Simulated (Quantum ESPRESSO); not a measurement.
# Bands by layer and vacuum level of monolayer T-SnSe2, part 4 of 6

Wanted: the bands by layer, the work function or ionisation potential, and valence spectra of monolayer T-SnSe2.

Quantum ESPRESSO 7.5; DFT, PBEsol, plane waves, ultrasoft GBRV pseudopotentials, scalar-relativistic (the session's first sound run).

So far, gap on the k-mesh (eV): step 3 (relaxing the atoms) 0.768; step 4 (self-consistent run) 0.770.

## Step 6: Bands by layer

The bands are solved at chosen points on the fixed potential, and their plane-wave coefficients give each state's share by layer.

Input file bands.in:

```
&control
  calculation = 'bands'
  prefix = 'pes'
  outdir = './tmp'
  pseudo_dir = './pp'
  verbosity = 'high'
/
&system
  ibrav = 0
  nat = 3
  ntyp = 2
  ecutwfc = 40.0
  ecutrho = 200.0
  occupations = 'smearing'
  nbnd = 21
  smearing = 'fd'
  degauss = 0.00147
/
&electrons
  conv_thr = 1.8e-08
  mixing_beta = 0.3
  electron_maxstep = 120
  mixing_mode = 'local-TF'
  diago_full_acc = .true.
/
ATOMIC_SPECIES
Se 78.9710 se_pbesol_v1.uspp.F.UPF
Sn 118.7100 sn_pbesol_v1.4.uspp.F.UPF
CELL_PARAMETERS angstrom
 3.810999840 0.000000000 0.000000000
 -1.905499920 3.300421140 0.000000000
 0.000000000 0.000000000 18.055728380
ATOMIC_POSITIONS crystal
Se 0.333333330 0.666666670 0.587431920
Sn 0.000000000 0.000000000 0.500000000
Se 0.666666670 0.333333330 0.412568080
K_POINTS crystal
48
 0.33333333 0.33333333 0.00000000 1
 0.31666667 0.31666667 0.00000000 1
 0.30000000 0.30000000 0.00000000 1
 0.28333333 0.28333333 0.00000000 1
 0.26666667 0.26666667 0.00000000 1
 0.25000000 0.25000000 0.00000000 1
 ! [... 40 more points ...]
 0.36666667 0.26666667 0.00000000 1
 0.35000000 0.30000000 0.00000000 1
```

Started as:

```
OMP_NUM_THREADS=1 mpirun -n 4 pw.x -nk 4 -in bands.in > bands.out
```

The log of the run:

```text
[banner, memory and clock lines left out]
Program PWSCF v.7.5 starts

          URL

     Atomic positions and unit cell read from directory:
     ./tmp/pes.save/

     Message from routine setup:
     using ibrav=0 with symmetry is DISCOURAGED, use correct ibrav instead

     G-vector sticks info

     bravais-lattice index     =            0
     lattice parameter (alat)  =       7.2017  a.u.
     unit-cell volume          =    1532.5685 (a.u.)^3
     number of atoms/cell      =            3
     number of atomic types    =            2
     number of electrons       =        26.00
     number of Kohn-Sham states=           21
     kinetic-energy cutoff     =      40.0000  Ry
     charge density cutoff     =     200.0000  Ry
     Exchange-correlation= SLA  PW   PSX  PSC
                           (   1   4  10   8   0   0   0)

     celldm(1)=   7.201746  celldm(2)=   0.000000  celldm(3)=   0.000000
     celldm(4)=   0.000000  celldm(5)=   0.000000  celldm(6)=   0.000000

     crystal axes: (cart. coord. in units of alat)
               a(1) = (   1.000000   0.000000   0.000000 )
               a(2) = (  -0.500000   0.866025   0.000000 )
               a(3) = (   0.000000   0.000000   4.737793 )

     reciprocal axes: (cart. coord. in units 2 pi/alat)
               b(1) = (  1.000000  0.577351 -0.000000 )
               b(2) = (  0.000000  1.154701  0.000000 )
               b(3) = (  0.000000 -0.000000  0.211069 )

     PseudoPot. # 1 for Se read from file:
     ./pp/se_pbesol_v1.uspp.F.UPF
     Pseudo is Ultrasoft + core correction, Zval =  6.0
     Generated by new atomic code, or converted to UPF format
     Using radial grid of  877 points,  6 beta functions with:
                l(1) =   0
                l(2) =   0
                l(3) =   1
                l(4) =   1
                l(5) =   2
                l(6) =   2
     Q(r) pseudized with  8 coefficients,  rinner =    1.300   1.300   1.300
                                                       1.300   1.300

     PseudoPot. # 2 for Sn read from file:
     ./pp/sn_pbesol_v1.4.uspp.F.UPF
     Pseudo is Ultrasoft + core correction, Zval = 14.0
     Generated by new atomic code, or converted to UPF format
     Using radial grid of  891 points,  6 beta functions with:
                l(1) =   0
                l(2) =   0
                l(3) =   1
                l(4) =   1
                l(5) =   2
                l(6) =   2
     Q(r) pseudized with  8 coefficients,  rinner =    1.350   1.350   1.350
                                                       1.350   1.350

     atomic species   valence    mass     pseudopotential
     Se                6.00    78.97100     Se( 1.00)
     Sn               14.00   118.71000     Sn( 1.00)

     12 Sym. Ops., with inversion, found

                                    s                        frac. trans.

      isym =  1     identity

 cryst.   s( 1) = (     1          0          0      )
                  (     0          1          0      )
                  (     0          0          1      )

 cart.    s( 1) = (  1.0000000  0.0000000  0.0000000 )
                  (  0.0000000  1.0000000  0.0000000 )
                  (  0.0000000  0.0000000  1.0000000 )

      isym =  2     180 deg rotation - cart. axis [1,0,0]

 cryst.   s( 2) = (     1          0          0      )
                  (    -1         -1          0      )
                  (     0          0         -1      )

 cart.    s( 2) = (  1.0000000  0.0000000  0.0000000 )
                  (  0.0000000 -1.0000000  0.0000000 )
                  (  0.0000000  0.0000000 -1.0000000 )

      isym =  3     120 deg rotation - cryst. axis [0,0,1]

 cryst.   s( 3) = (     0          1          0      )
                  (    -1         -1          0      )
                  (     0          0          1      )

 cart.    s( 3) = ( -0.5000000 -0.8660258  0.0000000 )
                  (  0.8660250 -0.5000000  0.0000000 )
                  (  0.0000000  0.0000000  1.0000000 )

      isym =  4     120 deg rotation - cryst. axis [0,0,-1]

 cryst.   s( 4) = (    -1         -1          0      )
                  (     1          0          0      )
                  (     0          0          1      )

 cart.    s( 4) = ( -0.5000000  0.8660258  0.0000000 )
                  ( -0.8660250 -0.5000000  0.0000000 )
                  (  0.0000000  0.0000000  1.0000000 )

      isym =  5     180 deg rotation - cryst. axis [0,1,0]

 cryst.   s( 5) = (    -1         -1          0      )
[...]
cart.    s( 5) = ( -0.5000000 -0.8660258  0.0000000 )
[...]
isym =  6     180 deg rotation - cryst. axis [1,1,0]

 cryst.   s( 6) = (     0          1          0      )
[...]
cart.    s( 6) = ( -0.5000000  0.8660258  0.0000000 )
[...]
isym =  7     inversion

 cryst.   s( 7) = (    -1          0          0      )
[...]
cart.    s( 7) = ( -1.0000000  0.0000000  0.0000000 )
[...]
isym =  8     inv. 180 deg rotation - cart. axis [1,0,0]

 cryst.   s( 8) = (    -1          0          0      )
[...]
cart.    s( 8) = ( -1.0000000  0.0000000  0.0000000 )
[...]
isym =  9     inv. 120 deg rotation - cryst. axis [0,0,1]

 cryst.   s( 9) = (     0         -1          0      )
[...]
cart.    s( 9) = (  0.5000000  0.8660258  0.0000000 )
[...]
isym = 10     inv. 120 deg rotation - cryst. axis [0,0,-1]

 cryst.   s(10) = (     1          1          0      )
[...]
cart.    s(10) = (  0.5000000 -0.8660258  0.0000000 )
[...]
isym = 11     inv. 180 deg rotation - cryst. axis [0,1,0]

 cryst.   s(11) = (     1          1          0      )
                  (     0         -1          0      )
                  (     0          0          1      )

 cart.    s(11) = (  0.5000000  0.8660258  0.0000000 )
                  (  0.8660250 -0.5000000  0.0000000 )
                  (  0.0000000  0.0000000  1.0000000 )

      isym = 12     inv. 180 deg rotation - cryst. axis [1,1,0]

 cryst.   s(12) = (     0         -1          0      )
                  (    -1          0          0      )
                  (     0          0          1      )

 cart.    s(12) = (  0.5000000 -0.8660258  0.0000000 )
                  ( -0.8660250 -0.5000000  0.0000000 )
                  (  0.0000000  0.0000000  1.0000000 )

   Cartesian axes

     site n.     atom                  positions (alat units)
         1        Se     tau(   1) = (  -0.0000000   0.5773500   2.7831308  )
[...]
k(   10) = (   0.1833333   0.3175428   0.0000000), wk =   0.0416667
        k(   11) = (   0.1666667   0.2886753   0.0000000), wk =   0.0416667
        k(   12) = (   0.1500000   0.2598077   0.0000000), wk =   0.0416667
        k(   13) = (   0.1333333   0.2309402   0.0000000), wk =   0.0416667
        k(   14) = (   0.1166667   0.2020727   0.0000000), wk =   0.0416667
        k(   15) = (   0.1000000   0.1732052   0.0000000), wk =   0.0416667
        k(   16) = (   0.0833333   0.1443376   0.0000000), wk =   0.0416667
[...]
cryst. coord.
[...]
k(   41) = (   0.4666667   0.0666667   0.0000000), wk =   0.0416667
        k(   42) = (   0.4500000   0.1000000   0.0000000), wk =   0.0416667
        k(   43) = (   0.4333333   0.1333333   0.0000000), wk =   0.0416667
        k(   44) = (   0.4166667   0.1666667   0.0000000), wk =   0.0416667
        k(   45) = (   0.4000000   0.2000000   0.0000000), wk =   0.0416667
        k(   46) = (   0.3833333   0.2333333   0.0000000), wk =   0.0416667
        k(   47) = (   0.3666667   0.2666667   0.0000000), wk =   0.0416667
        k(   48) = (   0.3500000   0.3000000   0.0000000), wk =   0.0416667

     Dense  grid:    73125 G-vectors     FFT dimensions: (  36,  36, 160)

     Smooth grid:    52511 G-vectors     FFT dimensions: (  30,  30, 144)

     Dynamical RAM for                 wfc:       2.10 MB

     Dynamical RAM for     wfc (w. buffer):       2.10 MB

     Dynamical RAM for           str. fact:       2.23 MB

     Dynamical RAM for           local pot:       0.00 MB

     Dynamical RAM for          nlocal pot:       5.39 MB

     Dynamical RAM for                qrad:       2.27 MB

     Dynamical RAM for          rho,v,vnew:       8.09 MB

     Dynamical RAM for           G-vectors:       4.58 MB

     Dynamical RAM for          h,s,v(r/c):       0.08 MB

     Dynamical RAM for          <psi|beta>:       0.02 MB

     Dynamical RAM for                 psi:       4.20 MB

     Dynamical RAM for                hpsi:       4.20 MB

     Dynamical RAM for                spsi:       4.20 MB

     Dynamical RAM for      wfcinit/wfcrot:       4.21 MB

     Dynamical RAM for           addusdens:      53.28 MB

     The potential is recalculated from file :
     ./tmp/pes.save/charge-density

     negative rho (up, down):  3.317E-04 0.000E+00
     Starting wfcs are   17 randomized atomic wfcs +    4 random wfcs

     Band Structure Calculation
     Davidson diagonalization with overlap

     Computing kpt #:     1  of    12 on this pool

     Computing kpt #:     2  of    12 on this pool

     Computing kpt #:     3  of    12 on this pool

     Computing kpt #:     4  of    12 on this pool

     Computing kpt #:     5  of    12 on this pool

     Computing kpt #:     6  of    12 on this pool

     Computing kpt #:     7  of    12 on this pool

     Computing kpt #:     8  of    12 on this pool

     Computing kpt #:     9  of    12 on this pool

     Computing kpt #:    10  of    12 on this pool

     Computing kpt #:    11  of    12 on this pool

     Computing kpt #:    12  of    12 on this pool

     ethr =  6.92E-11,  avg # of iterations = 70.5

     End of band structure calculation

          k = 0.3333 0.5774 0.0000 (  6561 PWs)   bands (ev):

   -22.8760 -22.8760 -22.8091 -22.8091 -22.7879 -13.4619 -13.4619  -9.0166
    -5.5365  -5.5365  -5.1520  -2.6559  -2.6559   0.0793   3.5055   3.5055
     4.8847   6.3167   6.9242   6.9242   7.0218

          k = 0.3167 0.5485 0.0000 (  6569 PWs)   bands (ev):

   -22.8807 -22.8711 -22.8118 -22.8067 -22.7877 -13.5205 -13.4170  -9.0067
    -5.5840  -5.5241  -5.0768  -2.7346  -2.5790   0.0820   3.4134   3.5887
     4.8597   6.2233   6.7308   6.9835   7.0531

          k = 0.3000 0.5196 0.0000 (  6563 PWs)   bands (ev):

   -22.8849 -22.8665 -22.8143 -22.8051 -22.7872 -13.5994 -13.3816  -8.9736
    -5.6696  -5.4779  -4.9174  -2.8210  -2.4986   0.0942   3.3036   3.6740
     4.7969   6.0645   6.4664   6.8613   7.0710

          k = 0.2833 0.4907 0.0000 (  6547 PWs)   bands (ev):

   -22.8882 -22.8623 -22.8165 -22.8045 -22.7864 -13.6978 -13.3581  -8.9138
    -5.7354  -5.4051  -4.7277  -2.9068  -2.4212   0.1183   3.1917   3.7507
     4.7067   5.9088   6.1787   6.6457   7.0399

          k = 0.2667 0.4619 0.0000 (  6555 PWs)   bands (ev):

   -22.8907 -22.8586 -22.8184 -22.8046 -22.7857 -13.8137 -13.3484  -8.8265
    -5.7638  -5.3138  -4.5233  -2.9817  -2.3527   0.1532   3.0918   3.8073
     4.5945   5.7750   5.8925   6.4093   6.9086

          k = 0.2500 0.4330 0.0000 (  6537 PWs)   bands (ev):

   -22.8922 -22.8553 -22.8199 -22.8052 -22.7854 -13.9437 -13.3536  -8.7135
    -5.7482  -5.2117  -4.3108  -3.0350  -2.2980   0.1964   3.0139   3.8325
     4.4659   5.6231   5.6697   6.1818   6.6853

          k = 0.2333 0.4041 0.0000 (  6551 PWs)   bands (ev):

   -22.8927 -22.8525 -22.8210 -22.8061 -22.7858 -14.0838 -13.3735  -8.5788
    -5.6861  -5.1059  -4.0946  -3.0567  -2.2605   0.2447   2.9630   3.8167
     4.3271   5.3810   5.5905   5.9780   6.4276

          k = 0.2167 0.3753 0.0000 (  6547 PWs)   bands (ev):

   -22.8922 -22.8503 -22.8216 -22.8070 -22.7870 -14.2300 -13.4075  -8.4280
    -5.5771  -5.0006  -3.8789  -3.0391  -2.2418   0.2955   2.9380   3.7550
     4.1849   5.1739   5.5145   5.8224   6.1688

          k = 0.2000 0.3464 0.0000 (  6517 PWs)   bands (ev):

[...]
4.0478   5.0058   5.3902   5.7635   5.9238

          k = 0.1833 0.3175 0.0000 (  6525 PWs)   bands (ev):

[...]
3.9276   4.8756   5.2160   5.7026   5.7984

          k = 0.1667 0.2887 0.0000 (  6539 PWs)   bands (ev):

[...]
3.8369   4.7727   5.0252   5.5179   5.8829

          k = 0.1500 0.2598 0.0000 (  6555 PWs)   bands (ev):

[...]
3.7791   4.6741   4.8338   5.3903   5.8864

          k = 0.1333 0.2309 0.0000 (  6549 PWs)   bands (ev):

[...]
3.7369   4.5532   4.6488   5.3432   5.7277

          k = 0.1167 0.2021 0.0000 (  6551 PWs)   bands (ev):

[...]
3.6738   4.4100   4.4743   5.3811   5.5556

          k = 0.1000 0.1732 0.0000 (  6541 PWs)   bands (ev):

[...]
3.5540   4.2763   4.3131   5.3883   5.4878

          k = 0.0833 0.1443 0.0000 (  6573 PWs)   bands (ev):

[...]
3.3766   4.1676   4.1771   5.2324   5.6429

[...]
k = 0.4667 0.3464 0.0000 (  6552 PWs)   bands (ev):

[...]
3.8507   3.9208   6.8650   6.9314   7.2192

          k = 0.4500 0.3753 0.0000 (  6550 PWs)   bands (ev):

[...]
3.7485   4.0279   6.9096   6.9733   7.3292

          k = 0.4333 0.4041 0.0000 (  6548 PWs)   bands (ev):

[...]
3.8075   4.2316   6.9673   7.0191   7.4108

          k = 0.4167 0.4330 0.0000 (  6560 PWs)   bands (ev):

[...]
3.9703   4.5080   7.0306   7.0598   7.3121

          k = 0.4000 0.4619 0.0000 (  6554 PWs)   bands (ev):

   -22.8968 -22.8544 -22.8227 -22.7976 -22.7864 -13.6792 -13.3917  -8.9436
    -5.9613  -5.1560  -4.5511  -2.7606  -2.4919  -0.0608   3.4118   3.4958
     4.2245   4.8570   7.0733   7.0790   7.1756

          k = 0.3833 0.4907 0.0000 (  6570 PWs)   bands (ev):

   -22.8917 -22.8597 -22.8192 -22.8004 -22.7869 -13.6249 -13.3908  -8.9665
    -5.8463  -5.3183  -4.7286  -2.7845  -2.5097   0.0257   3.3785   3.5688
     4.5033   5.2706   6.9887   7.0541   7.1558

          k = 0.3667 0.5196 0.0000 (  6559 PWs)   bands (ev):

   -22.8864 -22.8653 -22.8156 -22.8033 -22.7874 -13.5688 -13.3999  -8.9900
    -5.7215  -5.4366  -4.9132  -2.7679  -2.5420   0.0665   3.3893   3.5891
     4.7252   5.7230   6.9179   6.9748   7.1522

          k = 0.3500 0.5485 0.0000 (  6565 PWs)   bands (ev):

   -22.8811 -22.8707 -22.8122 -22.8062 -22.7877 -13.5135 -13.4225  -9.0088
    -5.6013  -5.5088  -5.0755  -2.7217  -2.5907   0.0785   3.4353   3.5667
     4.8499   6.1401   6.8851   6.9262   7.0961

     XML data file, pseudopotentials, collected wavefunctions

                                        0.00s GPU  (     839 calls)
```

Elapsed: 30 s, on 4 MPI ranks of AMD EPYC 7R43, shared host.

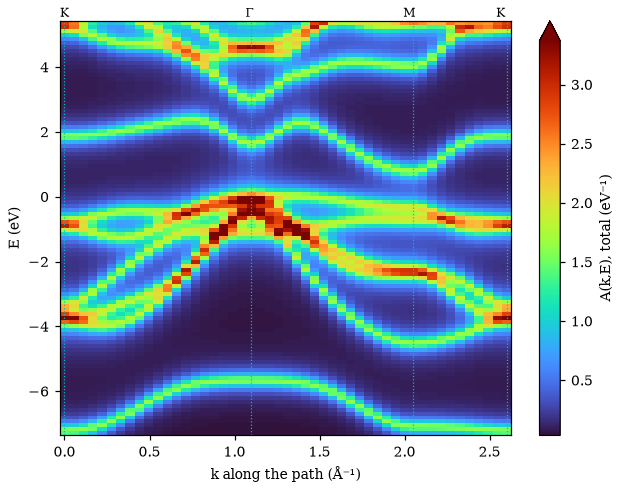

A(k,E), total over k along the path and E. Zero: valence-band maximum.

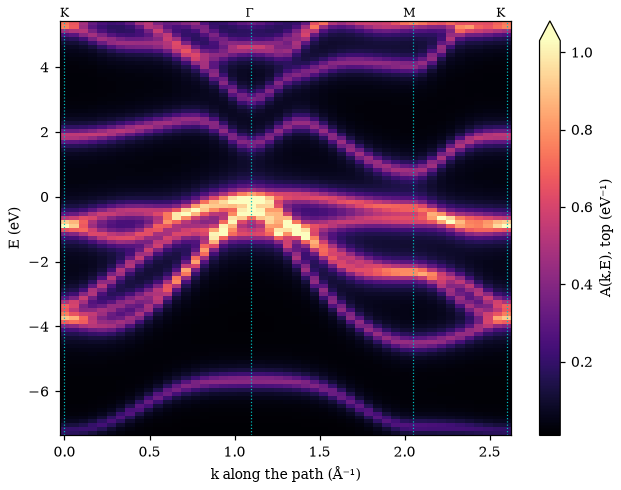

A(k,E), top over k along the path and E. Zero: valence-band maximum.

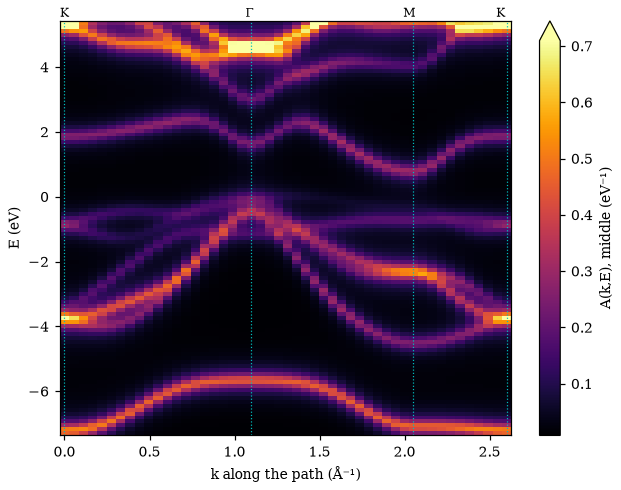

A(k,E), middle over k along the path and E. Zero: valence-band maximum.

Peaks of A(k,E) at the labelled points: for each region the eleven nearest the zero at most, each over 6 % of that point's highest, and the highest may be left out; weight and spread sum the levels within three half widths or 0.3 eV, so near peaks share levels. Peaks of the spectral function, the first 40 of 57 rows:

```tsv
point	weight on	E (eV)	A (1/eV)	weight near the peak	rms spread of levels (eV)
K	total	-7.22	1.609	1	0
K	total	-3.74	3.552	3	0.181
K	total	-0.86	3.219	2	0
K	total	1.86	1.623	1	0
K	total	5.3	3.193	2	0
K	top	-7.22	0.202	0.123	0
K	top	-3.74	0.909	0.816	0.188
K	top	-3.4	0.696	0.816	0.188
K	top	-0.86	1.075	0.669	0
K	top	1.86	0.568	0.351	0
K	top	5.3	0.824	0.515	0
K	middle	-7.22	0.53	0.331	0
K	middle	-3.74	0.709	0.469	0.097
K	middle	-0.86	0.293	0.18	0
K	middle	1.86	0.266	0.164	0
K	middle	5.3	0.887	0.556	0
Γ	total	-5.66	1.605	1	0
Γ	total	-1.12	1.995	1	0
Γ	total	-0.46	3.98	4	0.203
Γ	total	-0.1	3.915	4	0.203
Γ	total	1.62	1.726	1	0
Γ	total	3.02	1.718	1	0
Γ	total	4.6	3.338	2	0
Γ	top	-5.66	0.43	0.268	0
Γ	top	-1.12	0.616	0.309	0
Γ	top	-0.46	1.224	1.284	0.203
Γ	top	-0.08	1.302	1.284	0.203
Γ	top	1.62	0.394	0.224	0
Γ	top	3.02	0.375	0.217	0
Γ	top	4.6	0.571	0.334	0
Γ	middle	-5.66	0.451	0.283	0
Γ	middle	-1.12	0.166	0.081	0
Γ	middle	-0.48	0.373	0.316	0.195
Γ	middle	-0.12	0.259	0.316	0.195
Γ	middle	1.62	0.248	0.146	0
Γ	middle	3.02	0.217	0.121	0
Γ	middle	4.6	1.091	0.681	0
M	total	-7.1	1.612	1	0
M	total	-4.5	1.638	1	0
M	total	-2.32	3.164	2	0.033
```

States with weight above 0.08 nearest the zero at K of the zone, within the window kept, -7.2 to 5.4 eV (levels that the program groups as degenerate share a row):

```tsv
E (eV)	weight, total	weight, top	weight, middle
-7.23	1.00	0.12	0.33
-3.75	2.00	0.50	0.44
-3.36	1.00	0.32	0.03
-0.87	2.00	0.67	0.18
1.87	1.00	0.35	0.16
5.29	2.00	0.52	0.56
```

States with weight above 0.08 nearest the zero at Γ of the zone, within the window kept, -7.2 to 5.4 eV (levels that the program groups as degenerate share a row):

```tsv
E (eV)	weight, total	weight, top	weight, middle
-5.65	1.00	0.27	0.28
-1.14	1.00	0.31	0.08
-0.48	2.00	0.60	0.20
-0.07	2.00	0.68	0.11
1.62	1.00	0.22	0.15
3.02	1.00	0.22	0.12
4.61	2.00	0.33	0.68
```

States with weight above 0.08 nearest the zero at M of the zone, within the window kept, -7.2 to 5.4 eV (levels that the program groups as degenerate share a row):

```tsv
E (eV)	weight, total	weight, top	weight, middle
-7.10	1.00	0.16	0.29
-4.51	1.00	0.27	0.15
-2.35	1.00	0.29	0.18
-2.29	1.00	0.24	0.18
-0.73	1.00	0.32	0.11
-0.34	1.00	0.38	0.02
0.77	1.00	0.28	0.19
4.05	1.00	0.26	0.10
5.42	1.00	0.32	0.16
```

(Continued in part 5 of 6.)

[Logs are printed without paths, hosts, clocks, repeated set-up lines and the standing remarks that a program may print on its own settings, such as how far it seeks lower states.]

[Hosts, paths, dates, database ids (printed as entryN), source tags and the programs' standing remarks are cut or masked in the printed files.]

[Maps of the electrostatic potential energy from the unnamed code leave out the sawtooth potential of an applied field or a dipole correction, so their vacuum need not be flat; work functions include it.]
